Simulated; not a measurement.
# PbS (Galena, Fm-3m): modes against uniaxial strain along [110]

Wanted: the shifts of the zone-centre modes of PbS (Galena, Fm-3m) with strain.

Program: an electronic-structure code. Level of theory: DFT PBE, scalar-relativistic, plane waves, PAW; PAW set soft_1. Results are calculated unless marked as measured.

The database entry behind the starting cell differs from later determinations by our own check (about 0.1 % short), so it need not match the best structure at ambient conditions.

### Step 1. The starting structure

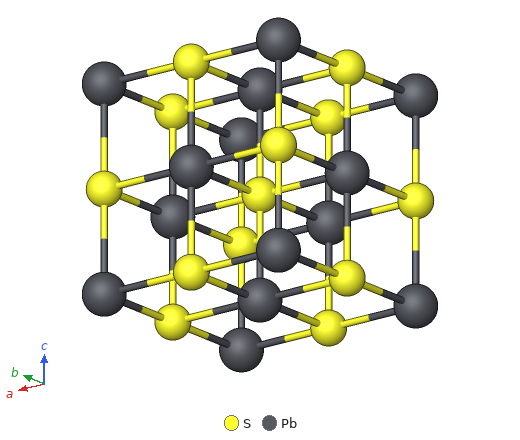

Start, viewed from a free direction; sulfur yellow, lead dark grey. This picture shows the conventional cell, with its axes. Some periodic images of atoms are drawn too.

### Step 2. Bringing the structure to rest

Harmonic phonons are second derivatives at a point where the forces vanish, and they are wanted at zero stress, so atoms and cell are relaxed first.

input.yaml reads:

```yaml
crystal:
  lattice:
    - [0.0, 2.96575, 2.96575]
    - [2.96575, 0.0, 2.96575]
    - [2.96575, 2.96575, 0.0]
  atoms:
    - { symbol: S, position: [0.5, 0.5, 0.5] }
    - { symbol: Pb, position: [0.0, 0.0, 0.0] }
kpoints:
  mp_grid: { grid: [10, 10, 10] }
hamiltonian:
  xc: pbe
  pseudopotentials: { kind: paw, paw: { folder: soft_1 } }
scf:
  occupations: { method: gaussian, width: 0.02 }
output:
  forces: true
  stress: true
  eigenvalues: true
  write_density: true
  write_potential: true
  elf: true
  volumetric_format: npy
relax:
  adjacent_minimum: "off"
  f_tol: 0.005
  max_steps: 80
  cell: { stress_tol: 0.05 }
```

On the command line:

```bash
$ dft run input.yaml --threads 4 --pin off --max-ram 10240MiB --backend cpu --events-out ev --progress --plain --runs-dir out
```

Numbers of over 12 decimals in the logs are rounded to 6 here.

Log:

```text
Engine: dft, x86_64-unknown-linux-gnu
Pseudopotentials: kind: paw
Pseudopotential: S, paw, valence charge 6, recommended cutoff 420 eV (normal), soft_1/S.paw
Pseudopotential: Pb, paw, valence charge 14, recommended cutoff 420 eV (normal), soft_1/Pb.paw
Functional definition: PBE
  parameter kappa = 0.804
  parameter beta = 0.066725
  exchange = pbe_x(kappa = kappa, mu = beta*pi^2/3)
  correlation = pbe_c(beta = beta)
Crystal: 2 atoms, lattice volume = 52.172 Å³
Basis set: ecut = 420 eV, 965 PW (Γ), exchange–correlation on 60×60×60 points (8 copies of the dense FFT grid, shifted against one another)
Bands: 14, of which v1, the nominal top of the filled ones, is band 10 counted from 1 (9 counted from 0)
Symmetry: 48 space group operations
Space group: Fm-3m (ITA 225), of the structure as read, at distance tolerance 3.7e-5 Å
k-points: 47 of 1000
Non-local potential: S, projectors of the file, l = 0: 2, l = 1: 2, l = 2: 1
Non-local potential: Pb, projectors of the file, l = 0: 2, l = 1: 2, l = 2: 2, l = 3: 1
PAW form: soft (Blöchl's): semilocal exchange-correlation on the pseudo side does not see the compensation charge
PAW one-centre angular grid: S, 110 points (default); XC on 64 Gauss nodes
PAW one-centre angular grid: Pb, 590 points (default); XC on 64 Gauss nodes
Initial density: superposition of atomic densities (chi_scale 0.1, normalization cell, long waves kept (reshape's long-wave potential 0.00 eV rms))
Initial wavefunctions: pseudopotential atomic-orbital guess
Functional: x = pbe(κ = 0.804, μ = 0.219515), c = pbe(β = 0.066725)
SCF iter   1: F=—  HF=-12812.264419 eV  |F-HF|=—  |Δ(HF+E_count)|=         —  Δρ=3.11e-2  dr2=1.11e0  ethr=3.10e-3  ⟨swp⟩=7.2  Hψ=4369  notcnv=0
preconditioner: auto → none  [insulator: Δε(μ)=0.743 eV  Ē_g=15.323 eV  σ=0.020 eV  W_gap=1.00  n_scr=14 (ndim 8)  ℏωp=23.0 eV  f_vac=0.000  D(μ)=0.00/eV (n_scr^D=0)  ε∞_Penn≈3.3]
SCF iter   2: F=—  HF=-12812.017608 eV  |F-HF|=—  |Δ(HF+E_count)|=   2.47e-1  Δρ=1.36e-2  dr2=1.88e-1  ethr=3.10e-3  ⟨swp⟩=2.3  Hψ=1264  notcnv=0
SCF iter   3: F=—  HF=-12811.976263 eV  |F-HF|=—  |Δ(HF+E_count)|=   4.13e-2  Δρ=1.99e-3  dr2=1.65e-3  ethr=9.42e-4  ⟨swp⟩=2.9  Hψ=1062  notcnv=0
SCF iter   4: F=—  HF=-12811.976512 eV  |F-HF|=—  |Δ(HF+E_count)|=   2.49e-4  Δρ=5.40e-4  dr2=9.05e-5  ethr=8.27e-6  ⟨swp⟩=2.0  Hψ=1686  notcnv=0
SCF iter   5: F=—  HF=-12811.976518 eV  |F-HF|=—  |Δ(HF+E_count)|=   5.78e-6  Δρ=1.17e-4  dr2=2.26e-6  ethr=4.53e-7  ⟨swp⟩=2.0  Hψ=1101  notcnv=0
SCF iter   6: F=-12811.976523 eV  HF=-12811.976523 eV  |F-HF|=4.78e-9  |Δ(HF+E_count)|=   5.38e-6  Δρ=6.23e-6  dr2=2.29e-8  ethr=5.00e-10  ⟨swp⟩=12.3  Hψ=5837  notcnv=0
SCF 1 converged in 6 iterations: F = -12811.976523 eV  dr2 = 2.29e-8
  Residual-converged pass: ⟨swp⟩=1.0  Hψ=848  notcnv=0  max |occ|·‖R‖ = 7.0e-9 eV (tolerance 1.0e-8 eV)  dr2=2.29e-8  dr2_onsite=4.55e-9  max |Δocc| = 8.2e-46
  greatest PAW one-centre occupation: 0.982 electrons in one spin orbital (limit 2), on the Pb atom at site 1 (counted from 0), in its partial waves of l = 2
relax step   1: F+E_penalty+E_count = -12811.97652308 eV  Δ(F+E_penalty+E_count) = +0.000e0 eV  max|allowed force component| = 4.076e-30 eV/Å  Δτ_max = 0.0000 Å  P = +2.241 GPa  Ω = 52.172 Å³  (6 SCF iters, dr2 threshold 1.00e-7 eV, accepted)
Crystal: 2 atoms, lattice volume = 55.446 Å³
Basis set: ecut = 420 eV, 1067 PW (Γ), exchange–correlation on 60×60×60 points (8 copies of the dense FFT grid, shifted against one another)
Initial density: handed on by an earlier stage of this run
Initial wavefunctions: those handed on with the density
iter 1 solved again at ethr=7.25e-6 eV; its pass at ethr=3.10e-3 eV (dr2=1.45e-3 eV) is discarded
SCF iter   1: F=—  HF=-12811.985566 eV  |F-HF|=—  |Δ(HF+E_count)|=         —  Δρ=1.22e-3  dr2=1.22e-3  ethr=7.25e-6  ⟨swp⟩=2.5  Hψ=5670  notcnv=0
preconditioner: auto → none  [insulator: Δε(μ)=0.573 eV  Ē_g=15.265 eV  σ=0.020 eV  W_gap=1.00  n_scr=14 (ndim 8)  ℏωp=22.3 eV  f_vac=0.007  D(μ)=0.00/eV (n_scr^D=0)  ε∞_Penn≈3.1]
SCF iter   2: F=—  HF=-12811.985702 eV  |F-HF|=—  |Δ(HF+E_count)|=   1.35e-4  Δρ=6.36e-4  dr2=2.72e-4  ethr=6.09e-6  ⟨swp⟩=2.6  Hψ=883  notcnv=0
SCF iter   3: F=—  HF=-12811.985823 eV  |F-HF|=—  |Δ(HF+E_count)|=   1.22e-4  Δρ=1.22e-4  dr2=7.59e-6  ethr=1.36e-6  ⟨swp⟩=2.1  Hψ=953  notcnv=0
SCF iter   4: F=—  HF=-12811.985822 eV  |F-HF|=—  |Δ(HF+E_count)|=   1.57e-6  Δρ=2.65e-5  dr2=4.49e-7  ethr=3.80e-8  ⟨swp⟩=2.0  Hψ=1102  notcnv=0
iter 5 did not close the SCF: its close was put off for the readings that it lacked (scf_convergence_deferred on its scf_iter line)
SCF iter   5: F=-12811.985822 eV  HF=-12811.985822 eV  |F-HF|=4.81e-9  |Δ(HF+E_count)|=   3.16e-7  Δρ=3.19e-6  dr2=4.34e-9  ethr=2.25e-9  ⟨swp⟩=2.0  Hψ=882  notcnv=0
SCF iter   6: F=-12811.985822 eV  HF=-12811.985822 eV  |F-HF|=2.26e-10  |Δ(HF+E_count)|=   6.69e-9  Δρ=5.57e-7  dr2=9.20e-11  ethr=2.17e-11  ⟨swp⟩=6.0  Hψ=3813  notcnv=0
SCF 2 converged in 6 iterations: F = -12811.985822 eV  dr2 = 9.20e-11
  greatest PAW one-centre occupation: 0.981 electrons in one spin orbital (limit 2), on the Pb atom at site 1 (counted from 0), in its partial waves of l = 2
relax step   2: F+E_penalty+E_count = -12811.98582224 eV  Δ(F+E_penalty+E_count) = -9.299e-3 eV  max|allowed force component| = 2.892e-30 eV/Å  Δτ_max = 0.0000 Å  P = -1.104 GPa  Ω = 55.446 Å³  energy of the carried Pulay correction = -4.816e-4 eV  (6 SCF iters, dr2 threshold 2.00e-7 eV, accepted)
Crystal: 2 atoms, lattice volume = 54.321 Å³
iter 1 solved again at ethr=1.02e-6 eV; its pass at ethr=3.10e-3 eV (dr2=2.05e-4 eV) is discarded
SCF iter   1: F=—  HF=-12811.990174 eV  |F-HF|=—  |Δ(HF+E_count)|=         —  Δρ=4.06e-4  dr2=1.31e-4  ethr=1.02e-6  ⟨swp⟩=3.0  Hψ=5293  notcnv=0
preconditioner: auto → none  [insulator: Δε(μ)=0.504 eV  Ē_g=15.336 eV  σ=0.020 eV  W_gap=1.00  n_scr=14 (ndim 8)  ℏωp=22.5 eV  f_vac=0.000  D(μ)=0.00/eV (n_scr^D=0)  ε∞_Penn≈3.2]
SCF iter   2: F=—  HF=-12811.990177 eV  |F-HF|=—  |Δ(HF+E_count)|=   3.08e-6  Δρ=2.10e-4  dr2=2.84e-5  ethr=6.57e-7  ⟨swp⟩=1.9  Hψ=823  notcnv=0
SCF iter   3: F=—  HF=-12811.990188 eV  |F-HF|=—  |Δ(HF+E_count)|=   1.07e-5  Δρ=3.26e-5  dr2=5.76e-7  ethr=1.42e-7  ⟨swp⟩=2.3  Hψ=919  notcnv=0
iter 4 did not close the SCF: its close was put off for the readings that it lacked (scf_convergence_deferred on its scf_iter line)
SCF iter   4: F=-12811.990188 eV  HF=-12811.990188 eV  |F-HF|=1.33e-8  |Δ(HF+E_count)|=   2.32e-7  Δρ=8.75e-6  dr2=4.18e-8  ethr=2.88e-9  ⟨swp⟩=2.0  Hψ=1109  notcnv=0
iter 5 did not close the SCF: its close was put off for the readings that it lacked (scf_convergence_deferred on its scf_iter line)
SCF iter   5: F=-12811.990188 eV  HF=-12811.990188 eV  |F-HF|=2.11e-10  |Δ(HF+E_count)|=   2.68e-8  Δρ=7.17e-7  dr2=1.62e-10  ethr=2.09e-10  ⟨swp⟩=2.2  Hψ=935  notcnv=0
SCF iter   6: F=-12811.990188 eV  HF=-12811.990188 eV  |F-HF|=7.28e-12  |Δ(HF+E_count)|=  3.27e-10  Δρ=1.43e-7  dr2=6.71e-12  ethr=1.00e-12  ⟨swp⟩=5.2  Hψ=3336  notcnv=0
SCF 3 converged in 6 iterations: F = -12811.990188 eV  dr2 = 6.71e-12
relax step   3: F+E_penalty+E_count = -12811.99018817 eV  Δ(F+E_penalty+E_count) = -4.366e-3 eV  max|allowed force component| = 3.944e-30 eV/Å  Δτ_max = 0.0000 Å  P = -0.075 GPa  Ω = 54.321 Å³  energy of the carried Pulay correction = -3.195e-4 eV  (6 SCF iters, dr2 threshold 2.00e-7 eV, accepted)
[...]
relax step   4: F+E_penalty+E_count = -12811.99021691 eV  Δ(F+E_penalty+E_count) = -2.874e-5 eV  max|allowed force component| = 2.120e-30 eV/Å  Δτ_max = 0.0000 Å  P = -0.003 GPa  Ω = 54.247 Å³  energy of the carried Pulay correction = -3.087e-4 eV  (6 SCF iters, accepted)
Initial wavefunctions: pseudopotential atomic-orbital guess (no wavefunctions were taken with the density)
iter 1 solved again at ethr=3.80e-7 eV; its pass at ethr=3.10e-3 eV (dr2=7.60e-5 eV) is discarded
SCF iter   1: F=—  HF=-12811.990517 eV  |F-HF|=—  |Δ(HF+E_count)|=         —  Δρ=6.10e-5  dr2=3.16e-7  ethr=3.80e-7  ⟨swp⟩=4.1  Hψ=6520  notcnv=0
SCF iter   2: F=—  HF=-12811.990520 eV  |F-HF|=—  |Δ(HF+E_count)|=   3.45e-6  Δρ=2.89e-5  dr2=5.72e-8  ethr=1.58e-9  ⟨swp⟩=2.0  Hψ=1106  notcnv=0
SCF iter   3: F=—  HF=-12811.990522 eV  |F-HF|=—  |Δ(HF+E_count)|=   1.59e-6  Δρ=5.69e-6  dr2=2.12e-9  ethr=2.86e-10  ⟨swp⟩=2.8  Hψ=1108  notcnv=0
SCF iter   4: F=—  HF=-12811.990522 eV  |F-HF|=—  |Δ(HF+E_count)|=   6.36e-8  Δρ=4.34e-7  dr2=3.71e-11  ethr=1.06e-11  ⟨swp⟩=2.0  Hψ=1122  notcnv=0
iter 5 did not close the SCF: its close was put off for the readings that it lacked (scf_convergence_deferred on its scf_iter line)
SCF iter   5: F=-12811.990522 eV  HF=-12811.990522 eV  |F-HF|=0.00e0  |Δ(HF+E_count)|=  1.46e-10  Δρ=1.86e-8  dr2=1.01e-13  ethr=1.00e-12  ⟨swp⟩=1.0  Hψ=658  notcnv=0
SCF iter   6: F=-12811.990522 eV  HF=-12811.990522 eV  |F-HF|=3.64e-12  |Δ(HF+E_count)|=  3.64e-12  Δρ=4.13e-9  dr2=9.07e-15  ethr=1.00e-12  ⟨swp⟩=4.4  Hψ=2669  notcnv=0
SCF 5 converged in 6 iterations: F = -12811.990522 eV  dr2 = 9.07e-15
relax step   5: F+E_penalty+E_count = -12811.99052206 eV  Δ(F+E_penalty+E_count) = -3.052e-4 eV  max|allowed force component| = 1.775e-30 eV/Å  Δτ_max = 0.0000 Å  P = -0.002 GPa  Ω = 54.247 Å³  stress off target by 2.19e-3 GPa  SCF on the basis re-selected at this cell (its energy is not comparable with the rows above)  (6 SCF iters)
basis re-selected at this cell: Δ(F+E_penalty+E_count) = -3.052e-4 eV, ΔP = +0.000 GPa vs the last step (what re-selecting the basis moved, of the pressure what is left beyond the Pulay correction that the steps carried, after the strain that the cell walked since its last selection, with what the two solves' SCF thresholds leave and, on support functions, any second-order correction that the steps lacked; it is no m [...]
SCF converged after 6 iterations
Free energy (F): -12811.990522 eV
Harris-Foulkes:  -12811.990522 eV  (|F-HF|=3.64e-12)
Internal energy: -12811.990522 eV  (E = F + TS)
E sigma→0 (E₀):  -12811.990522 eV
Fermi energy:    8.170031 eV
--- Per-component energies (eV) ---
  E_band       = -62.522883
  E_kinetic    = 396.011031
  E_local      = -1216.731268  (includes V_loc(G=0)·N_el)
  E_nonlocal   = 339.388764
  E_hartree    = 457.077439
  E_xc         = -295.269985
  E_vxc        = -221.063053  (∫ρ·V_xc dr)
  E_paw        = -10998.662373  (= ΣΔE_a)
  E_vpaw       = -274.283228  (= ΣTr[D̂ρ^β])
  E_aug_tail   = -0.000007  (compensation charges beyond the density's cutoff)
  E_ewald      = -1493.804123
  E_smearing   = -0.000000  (= −TS)
  E_closure    = 0.000000  (closes the sum)
  Σ components = -12811.990522   (vs F -12811.990522, Δ=0.00e0)
--- Forces (eV/Å), atoms counted from 1 ---
  atom   1  S      0.00000000    -0.00000000     0.00000000
  atom   2  Pb    -0.00000000    -0.00000000     0.00000000
  max |Σ_I F_I| component: 2.76e-30 eV/Å
--- Stress (GPa, compression-positive) ---
       -0.002191      -0.000000      -0.000000
       -0.000000      -0.002191      -0.000000
       -0.000000      -0.000000      -0.002191
  P = ⅓ Tr σ = -0.0022 GPa (-0.022 kbar)
--- Band table (eV; the first three rows and the last of 47) ---
  k-point 0: bands = [... 6 lower, 1.8528, 5.9772, 5.9772, 5.9772, 13.0598, 13.0598, 13.0598, 14.7606]
  k-point 1: bands = [... 6 lower, 1.5928, 6.0020, 6.0020, 6.1693, 12.2333, 12.5591, 12.5591, 14.7180]
  k-point 2: bands = [... 6 lower, 0.9629, 6.0744, 6.0744, 6.6073, 10.9282, 11.6417, 11.6417, 14.7209]
  k-point 46: bands = [... 6 lower, 0.2028, 3.5855, 4.0910, 6.7034, 10.5540, 12.3951, 12.8376, 15.2294]
--- Relaxed structure (4 steps of the walk, 4 accepted, 1 SCFs on fresh bases) ---
  F+E_penalty+E_count = -12811.99052206 eV   max|allowed force component| = 1.775e-30 eV/Å   (the final SCF, on the basis selected at the relaxed cell)
  cell:  # Å, volume = 54.2471 Å³
    - [0, 3.004568, 3.004568]
    - [3.004568, 0, 3.004568]
    - [3.004568, 3.004568, 0]
  atoms:
    - { symbol: S, position: [0.5, 0.5, 0.5] }
    - { symbol: Pb, position: [0, 0, 0] }
```

Run time: 7.2 s. Hardware: 4 threads of Intel Xeon at 2.50GHz (Skylake/Cascade Lake), shared host; peak memory 0.39 GiB; 22 s of CPU time.

Relaxation path:

| step | energy less that of the first step (eV) | largest force component (eV/Å) | pressure (GPa) | volume (Å³) |
| --- | --- | --- | --- | --- |
| 1 | 0.0000 | 0.0000 | 2.24 | 52.17 |
| 2 | -0.0093 | 0.0000 | -1.10 | 55.45 |
| 3 | -0.0137 | 0.0000 | -0.07 | 54.32 |
| 4 | -0.0137 | 0.0000 | 0.00 | 54.25 |
| 5* | -0.0140 | 0.0000 | 0.00 | 54.25 |

Relaxation steps marked * repeat the geometry before them on a plane-wave basis chosen anew for their cell, so energy and pressure can jump there.

The run keeps the 48 symmetry operations that it works with, so distortions that break them were not tested.

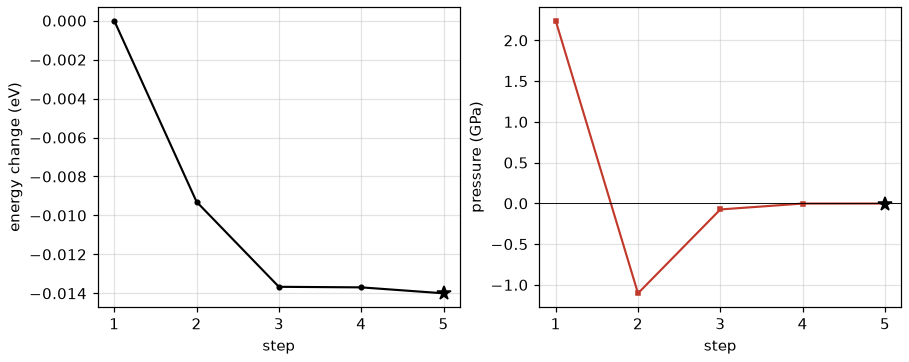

Energy and pressure along the relaxation. Stars mark steps on a basis chosen anew.

| conventional cell, symmetrised | before | after | change |
| --- | --- | --- | --- |
| a (Å) | 5.931 | 6.009 | +1.3 % |
| b (Å) | 5.931 | 6.009 | +1.3 % |
| c (Å) | 5.931 | 6.009 | +1.3 % |
| volume (Å³/atom) | 26.09 | 27.12 | +4.0 % |

The relaxed structure:

```
S Pb
1.0
     0.00000    3.00457    3.00457
     3.00457    0.00000    3.00457
     3.00457    3.00457    0.00000
S Pb
1 1
Cartesian
  3.0046 3.0046 3.0046
  0.0000 0.0000 0.0000
```

This step gave:

```yaml
pressure: -0.002191 GPa
gap_on_the_k_mesh: 0.5006 eV
volume_per_atom: 27.12 Å³
```

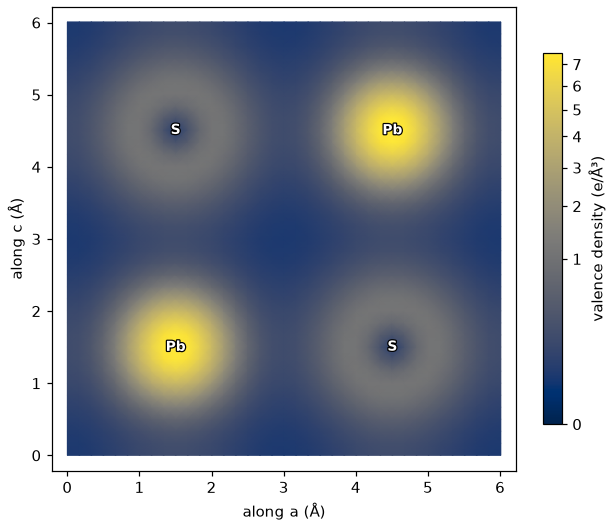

Valence density in the ac plane of the conventional cell at fractional y = 0.000, with atoms of S and Pb within 0.2 Å of it. It is the smooth field of the valence electrons, not physical close to the nuclei. The map starts off the cell's origin, so that atoms lie inside it. The colour scale is stretched toward low values.

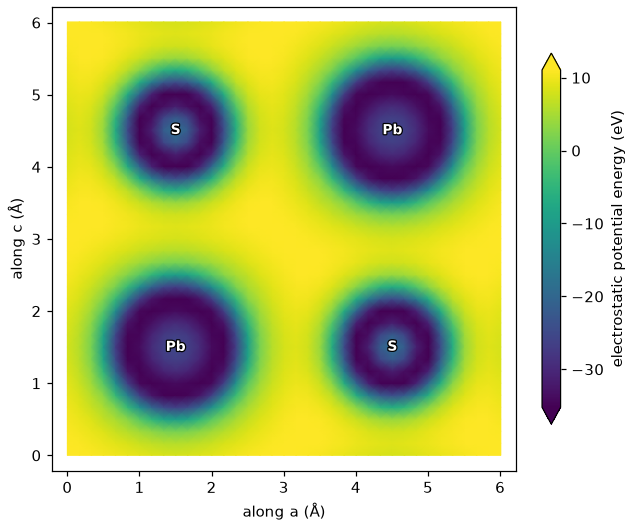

Electrostatic potential energy in the ac plane of the conventional cell at fractional y = 0.000, with atoms of S and Pb within 0.2 Å of it. With pseudopotentials it is smooth inside the atoms' cores, unlike the true potential. The map starts off the cell's origin, so that atoms lie inside it.

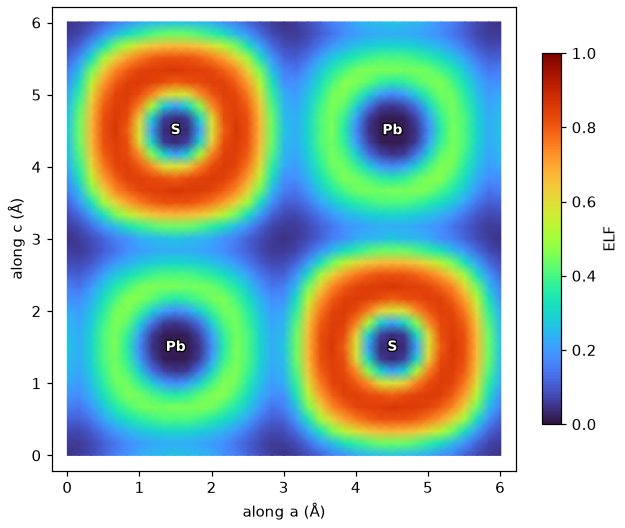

ELF in the ac plane of the conventional cell at fractional y = 0.000, with atoms of S and Pb within 0.2 Å of it. It is the smooth field of the valence electrons, not physical close to the nuclei. The map starts off the cell's origin, so that atoms lie inside it.

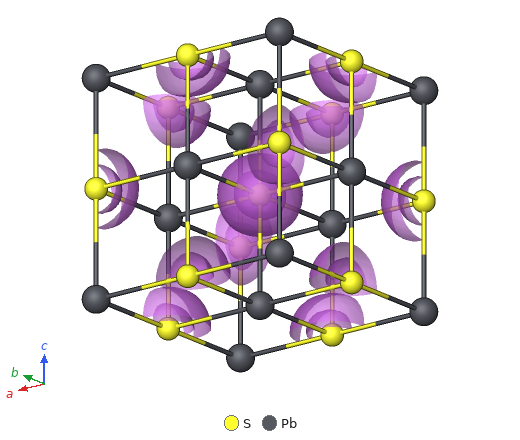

Surface of ELF = 0.78.

In this step the volume went from 26.09 to 27.12 Å³/atom.

### Step 3. Tight relaxation

A first tight relaxation and response on 12×12×12 k points, not shown, drew a warning on the mesh, so the tight relaxation is repeated on 16×16×16 points.

input.yaml reads:

```yaml
crystal:
  lattice:
    - [0.0, 3.0045684586, 3.0045684586]
    - [3.0045684586, 0.0, 3.0045684586]
    - [3.0045684586, 3.0045684586, 0.0]
  atoms:
    - { symbol: S, position: [0.5, 0.5, 0.5] }
    - { symbol: Pb, position: [0.0, 0.0, 0.0] }
kpoints:
  mp_grid: { grid: [16, 16, 16] }
hamiltonian:
  xc: pbe
  pseudopotentials: { kind: paw, paw: { folder: soft_1 } }
scf:
  occupations: { method: fixed }
output:
  forces: true
  stress: true
  eigenvalues: true
relax:
  adjacent_minimum: "off"
  f_tol: 0.001
  max_steps: 60
  cell: { stress_tol: 0.01 }
```

Log:

```text
[...]
Crystal: 2 atoms, lattice volume = 54.247 Å³
Basis set: ecut = 420 eV, 1067 PW (Γ), exchange–correlation on 60×60×60 points (8 copies of the dense FFT grid, shifted against one another)
Bands: 14, of which v1, the nominal top of the filled ones, is band 10 counted from 1 (9 counted from 0)
Symmetry: 48 space group operations
[...]
k-points: 145 of 4096
[...]
k-point 144: bands = [... 6 lower, 0.1502, 3.8292, 3.8292, 7.0137, 10.1719, 12.6091, 12.6091, 16.0502]
--- Relaxed structure (1 steps of the walk, 1 accepted, 1 SCFs on fresh bases) ---
[...]
cell:  # Å, volume = 54.2471 Å³
    - [0.0, 3.0045684586, 3.0045684586]
    - [3.0045684586, 0.0, 3.0045684586]
    - [3.0045684586, 3.0045684586, 0.0]
  atoms:
    - { symbol: S, position: [0.5, 0.5, 0.5] }
    - { symbol: Pb, position: [0.0, 0.0, 0.0] }
[key lines of the parts left out:]
SCF converged after 6 iterations
Free energy (F): -12811.990435 eV
Fermi energy:    7.919859 eV
P = ⅓ Tr σ = -0.0008 GPa (-0.008 kbar)
```

The job ended after 8.8 s (4 threads; peak memory 0.45 GiB; 30 s of CPU time).

Little changed from the start: no atom moved by 0.005 Å and no cell edge by 0.1 %.

Numbers from this step:

* pressure: -8.43e-4 GPa
* gap on the k-mesh: 0.5005 eV

The forces vanish by symmetry and the pressure is -0.001 GPa, within the tolerances set. The cell now holds 27.12 Å³/atom.

(Part 1 of 3 ends here.)

[Logs are printed without paths, hosts, clocks, repeated set-up lines and the standing remarks that a program may print on its own settings, such as how far it seeks lower states.]

[Hosts, paths, dates, database ids (printed as entryN), source tags and the programs' standing remarks are cut or masked in the printed files.]
